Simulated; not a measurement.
# Band gap of HfNCl (layers cut from the bulk crystal) from density functionals to GW, part 2 of 2

Wanted: a ladder of band gaps for HfNCl (layers cut from the bulk crystal), from density functionals to G0W0.

Density functionals, hybrids and G0W0, plane waves, PAW. Known limits of the many-body steps: finite bands, screening cutoff and k mesh; no spin-orbit coupling in G0W0; screening cutoff under 40 eV in some runs; crude mesh.

So far. Step 5 (HSE06 on the 6×6×1 mesh): Over mesh and listed points the gap is 3.378 eV, from k = Γ to k = (0.333, 0.333, 0.000). The least direct gap found is 3.644 eV, at k = (0.333, 0.333, 0.000). HSE06 against PBE: 3.378 − 2.369 = +1.009 eV. Mesh, set of files and cutoff are the same, but the valence top lies at another k point, so this need not be the shift of one pair of states. Step 6 (PBE0 on the 6×6×1 mesh): Over mesh and listed points the gap is 4.105 eV, from k = Γ to k = (0.333, 0.333, 0.000).

In doubt: masses and optical values from hybrid runs of this build are listed as unsure (step 8), which bears on the screening that GW takes from such a start.

## Step 7: G0W0@PBE, 6×6×1 mesh, 470 empty bands, screening to 65 eV, PAW set soft_1 files

G0W0 replaces the xc potential by a self-energy built once from the orbitals of the start. Levels are corrected in the window of bands that the input names, at points of the mesh.

This step: G0W0 on PBE, plane waves, PAW; PAW set soft_1.

input.yaml reads:

```yaml
crystal:
  lattice:
    - [3.5745666342, 0.0, 0.0]
    - [-1.7872833171, 3.0956655128, 0.0]
    - [0.0, 0.0, 35.7]
  atoms:
    - { symbol: Cl, position: [0.6085988833, 0.3914011167, 0.4126051116] }
    - { symbol: Hf, position: [0.9419322167, 0.0580677833, 0.4633982481] }
    - { symbol: "N", position: [0.27526555, 0.72473445, 0.4759285467] }
    - { symbol: "N", position: [0.9419322167, 0.0580677833, 0.5240714533] }
    - { symbol: Hf, position: [0.27526555, 0.72473445, 0.5366017519] }
    - { symbol: Cl, position: [0.6085988833, 0.3914011167, 0.5873948884] }
  periodic: [true, true, false]
kpoints:
  mp_grid: { grid: [6, 6, 1] }
hamiltonian:
  xc: pbe
  pseudopotentials: { kind: paw, paw: { folder: soft_1 } }
scf:
  occupations: { method: fixed }
  convergence: { dr2_threshold: 1.0e-10 }
gw:
  n_empty_bands: 470
  ecut_chi: 65.0
  qp_bands: [v2, c2]
  qp_kpoints: band_edges
  screening: { model: contour_deformation }
```

Launch:

```console
> dft run input.yaml --threads 4 --pin off --max-ram 17510MiB --backend cpu --events-out ev --progress --plain --runs-dir out
```

Numbers of over 12 decimals in the logs are rounded to 6 here.

Log:

```text
[...]
Crystal: 6 atoms, lattice volume = 395.044 Å³
Basis set: ecut = 420 eV, 7613 PW (Γ)
Bands: 46, of which v1, the nominal top of the filled ones, is band 38 counted from 1 (37 counted from 0)
Symmetry: 12 space group operations
[...]
k-points: 7 of 36
[...]
1    40     -3.0186   -11.4412    -4.4268   -16.9658  0.7962    -1.9032    -1.9210  root
[...]
6    37     -7.9924   -21.6172     3.1828   -17.9081  0.7634    -8.5231    -8.5186  root
     6    38     -6.8752   -22.3422     3.0980   -18.9495  0.7730    -7.1709    -7.1698  root
     6    39     -4.3359   -11.7482    -3.5112   -16.2631  0.8048    -3.3214    -3.3323  root
     6    40     -3.1445   -11.1111    -4.2444   -16.3975  0.7998    -2.0869    -2.1025  root
[key lines of the parts left out:]
SCF converged after 13 iterations
Free energy (F): -34382.333239 eV
Fermi energy:    -6.706746 eV
```

The job ended after 3.4 min (4 threads of Arm Neoverse V2, shared host; peak memory 3.3 GiB).

This step gave:

| Quantity | Value |
| --- | --- |
| bands summed | 508 |
| plane waves in the screening matrix | 497 |
| G0W0 gap over the corrected points | 3.735 eV |
| k of the valence top | 0, 0, 0 |
| k of the conduction bottom | 0.3333, 0.3333, 0 |
| starting gap on the mesh | 2.371 eV |
| Z at the valence top | 0.7762 |
| Z at the conduction bottom | 0.8048 |
| least direct G0W0 gap over the corrected points | 3.838 eV |

Over all 7 irreducible mesh points the G0W0 gap is 3.735 eV, from k = Γ to k = (0.333, 0.333, 0.000). The PBE gap of this run on the mesh is 2.371 eV. The two states that bound the G0W0 gap lie that far apart at the start, so the correction of the gap is 3.735 − 2.371 = +1.364 eV.

## Step 8: G0W0@HSE06, 6×6×1 mesh, 218 empty bands, screening to 39 eV, PAW set soft_1 files

This step: G0W0 on HSE06, plane waves, PAW; PAW set soft_1.

input.yaml, as its differences from that of step 7:

```diff
@@ -16,3 +16,3 @@
 hamiltonian:
-  xc: pbe
+  xc: hse06
   pseudopotentials: { kind: paw, paw: { folder: soft_1 } }
@@ -20,6 +20,5 @@
   occupations: { method: fixed }
-  convergence: { dr2_threshold: 1.0e-10 }
 gw:
-  n_empty_bands: 470
-  ecut_chi: 65.0
+  n_empty_bands: 218
+  ecut_chi: 39.0
   qp_bands: [v2, c2]
```

Log:

```text
[...]
Crystal: 6 atoms, lattice volume = 395.044 Å³
Basis set: ecut = 420 eV, 7613 PW (Γ)
Bands: 46, of which v1, the nominal top of the filled ones, is band 38 counted from 1 (37 counted from 0)
Symmetry: 12 space group operations
[...]
k-points: 7 of 36
[...]
SCF iter   8: F=-34382.339293 eV  HF=-34382.339482 eV  |F-HF|=1.89e-4  |Δ(HF+E_count)|=   2.68e-4  Δρ=1.73e-4  dr2=2.19e-4  ethr=1.87e-6  ⟨swp⟩=3.0  Hψ=744  notcnv=0
[...]
1    39     -2.5886   -10.5056    -3.6927   -15.2822  0.8346    -1.4938    -1.5047  root
     1    40     -2.5338   -11.0284    -3.8987   -16.0497  0.8307    -1.3989    -1.4113  root
[...]
6    37     -8.9084   -21.5873     3.1314   -18.6829  0.8033    -8.6820    -8.6815  root
     6    38     -7.7026   -22.3239     3.1126   -19.6381  0.8116    -7.2772    -7.2757  root
     6    39     -4.0589   -11.2000    -3.1658   -15.4655  0.8388    -2.9501    -2.9592  root
     6    40     -2.7176   -10.7416    -3.7441   -15.5568  0.8338    -1.6357    -1.6465  root
[key lines of the parts left out:]
Free energy (F): -34384.503743 eV
Fermi energy:    -7.437023 eV
```

The job ended after 5.9 min (4 threads; peak memory 9.4 GiB; 22 min of CPU time).

This step gave:

```yaml
bands_summed: 256
plane_waves_in_the_screening_matrix: 211
g0w0_gap_over_the_corrected_points: 4.190 eV
k_of_the_valence_top: 0, 0, 0
k_of_the_conduction_bottom: 0.3333, 0.3333, 0
starting_gap_on_the_mesh: 3.378 eV
z_at_the_valence_top: 0.8150
z_at_the_conduction_bottom: 0.8388
least_direct_g0w0_gap_over_the_corrected_points: 4.317 eV
```

Over 6 of 7 irreducible mesh points the G0W0 gap is 4.190 eV, from k = Γ to k = (0.333, 0.333, 0.000). The HSE06 gap of this run on the mesh is 3.378 eV. The two states that bound the G0W0 gap lie that far apart at the start, so the correction of the gap is 4.190 − 3.378 = +0.812 eV. G0W0@HSE06 against G0W0@PBE with 256 bands (a further run, in the table below): 4.190 − 3.748 = +0.442 eV, with the same mesh, files and cutoffs, and both edges at the same k points.

## Step 9: Gap and time by level

Each gap is the least one over the points named; times are wall times on shared hosts, not benchmarks. A G0W0 time includes the run's own self-consistent start. Runs with listed points see these and the mesh alone, so an edge that moves elsewhere is missed. Rows marked * are further runs, not shown as steps, whose inputs differ from the G0W0 step on the same start in the columns given; solver thresholds can differ too.

```tsv
level	mesh	files, cutoff	bands summed, screening	points	gap (eV)	valence top	conduction bottom	least direct gap (eV)	time
PBE	6×6×1	soft_1 PAW, 420 eV	-	mesh and path	2.369	(0.050, 0.000, 0.000)	(0.333, 0.333, 0.000)	2.539	5.5 s
PBE+SOC	9×9×1	soft_1 PAW, 420 eV	-	mesh and path	2.354	(0.050, 0.000, 0.000)	(0.333, 0.333, 0.000)	2.519	78 s
r2SCAN	9×9×1	soft_1 PAW, 500 eV	-	mesh and listed points	2.658	Γ	(0.333, 0.333, 0.000)	2.890	14 s
HSE06	6×6×1	soft_1 PAW, 420 eV	-	mesh and listed points	3.378	Γ	(0.333, 0.333, 0.000)	3.644	1.9 min
PBE0	6×6×1	soft_1 PAW, 420 eV	-	mesh and listed points	4.105	Γ	(0.333, 0.333, 0.000)	4.385	2 min
G0W0@PBE*	6×6×1	soft_1 PAW, 420 eV	115, 19.5 eV	all 7 irreducible mesh points	3.993	Γ	(0.333, 0.333, 0.000)	4.112	29 s
G0W0@PBE*	6×6×1	soft_1 PAW, 420 eV	256, 39 eV	all 7 irreducible mesh points	3.748	Γ	(0.333, 0.333, 0.000)	3.829	62 s
G0W0@PBE	6×6×1	soft_1 PAW, 420 eV	508, 65 eV	all 7 irreducible mesh points	3.735	Γ	(0.333, 0.333, 0.000)	3.838	3.4 min
G0W0@PBE*	6×6×1	soft_1 PAW, 420 eV	901, 97.5 eV	all 7 irreducible mesh points	3.800	Γ	(0.333, 0.333, 0.000)	3.917	15 min
G0W0@PBE*	9×9×1	soft_1 PAW, 420 eV	256, 39 eV	11 of 12 irreducible mesh points	3.761	Γ	(0.333, 0.333, 0.000)	3.837	4.5 min
G0W0@PBE*	3×3×1	soft_1 PAW, 420 eV	256, 39 eV	all 3 irreducible mesh points	3.626	Γ	(0.333, 0.333, 0.000)	3.763	13 s
G0W0@HSE06	6×6×1	soft_1 PAW, 420 eV	256, 39 eV	6 of 7 irreducible mesh points	4.190	Γ	(0.333, 0.333, 0.000)	4.317	5.9 min
```

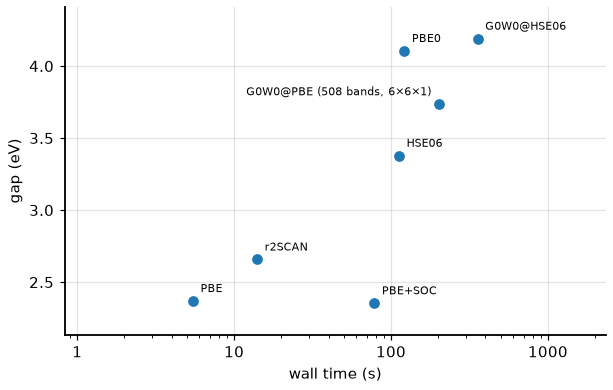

Gap against wall time for the runs shown as steps.

## Step 10: Results

- PBE, over mesh and path: 2.369 eV
- PBE+SOC, over mesh and path: 2.354 eV
- r2SCAN, over mesh and listed points: 2.658 eV
- HSE06, over mesh and listed points: 3.378 eV
- PBE0, over mesh and listed points: 4.105 eV
- G0W0@PBE (508 bands, 6×6×1), over all 7 irreducible mesh points: 3.735 eV
- G0W0@HSE06, over 6 of 7 irreducible mesh points: 4.190 eV
- known limits: finite bands, screening cutoff and k mesh; no spin-orbit coupling in G0W0; screening cutoff under 40 eV in some runs; crude mesh

What this shows: The rows run from 2.354 eV (PBE+SOC) to 4.190 eV (G0W0@HSE06). They differ in mesh, plane-wave cutoff, bands and screening cutoff of G0W0 and the points over which the gap was sought as well as in level, so only pairs that share these are like for like. PBE0 against HSE06: 4.105 − 3.378 = +0.727 eV, with the same mesh, files and cutoff, and both edges at the same k points. G0W0@HSE06 against G0W0@PBE with 256 bands: 4.190 − 3.748 = +0.442 eV, with the same mesh, files and cutoffs, and both edges at the same k points. G0W0@PBE (508 bands, 6×6×1) moves the gap of its own start on the mesh by 3.735 − 2.371 = +1.364 eV, between the same two levels. Over mesh and path, PBE puts the valence top at k = (0.050, 0.000, 0.000), where no G0W0 correction was computed. The G0W0 gap over the whole zone is therefore not known from this run; at its settings it can only be equal to or under the 3.735 eV found, and no correction is carried over from another point. For the start itself the gap is 2.369 eV over mesh and path and 2.371 eV on the mesh of the G0W0 run. G0W0@HSE06 moves the gap of its own start on the mesh by 4.190 − 3.378 = +0.812 eV, between the same two levels. Both edges that HSE06 shows over mesh and listed points lie at k points where levels were corrected. Levels at other points were not corrected, so a lower G0W0 gap elsewhere in the zone is not ruled out. What spin-orbit coupling does to the G0W0 levels was not computed, so no sum with the G0W0 gap is formed. For G0W0@PBE: from 115 bands and 19.5 eV to 901 bands and 97.5 eV the gap moves by 3.800 − 3.993 = −0.193 eV (rung by rung 3.993, 3.748, 3.735, 3.800 eV); bands and screening cutoff rise together, so their parts are not told apart. The gap turns back along the series (3.993, 3.748, 3.735, 3.800 eV), so no line is drawn and the limit is not known. The other G0W0 rows are shown at one basis each (256 bands), so their distance from the limit is not known here. With the 9×9×1 mesh in place of the 6×6×1 mesh and all else as in the G0W0@PBE row with 256 bands, the gap differs by 3.761 − 3.748 = +0.013 eV, and that of the start by 2.371 − 2.371 = +0.000 eV. With the 3×3×1 mesh in place of the 6×6×1 mesh and all else as in the G0W0@PBE row with 256 bands, the gap differs by 3.626 − 3.748 = −0.122 eV, and that of the start by 2.381 − 2.371 = +0.010 eV. The G0W0 runs are scalar-relativistic. G0W0 is shown with one set of atomic data (soft_1 PAW), so the error from the files is not known here. A screening cutoff under 40 eV is crude: G0W0@HSE06 with 256 bands at 39 eV, G0W0@PBE with 115 bands at 19.5 eV and G0W0@PBE with 256 bands at 39 eV. The 3×3×1 mesh is crude for this cell: the images of its supercell lie only 11 Å apart.

[Paths, hosts, dates, memory and timing lines, banners, echoed tables and standing remarks are left out of the program output.]

[Logs are printed without paths, hosts, clocks, repeated set-up lines and the standing remarks that a program may print on its own settings, such as how far it seeks lower states.]

[Runs of the session that timed out or met a known fault of the program may be left out.]

[Cells called generated may have been cut or substituted from an entry of the Crystallography Open Database or the Materials Project.]

[Hosts, paths, dates, database ids (printed as entryN), source tags and the programs' standing remarks are cut or masked in the printed files.]
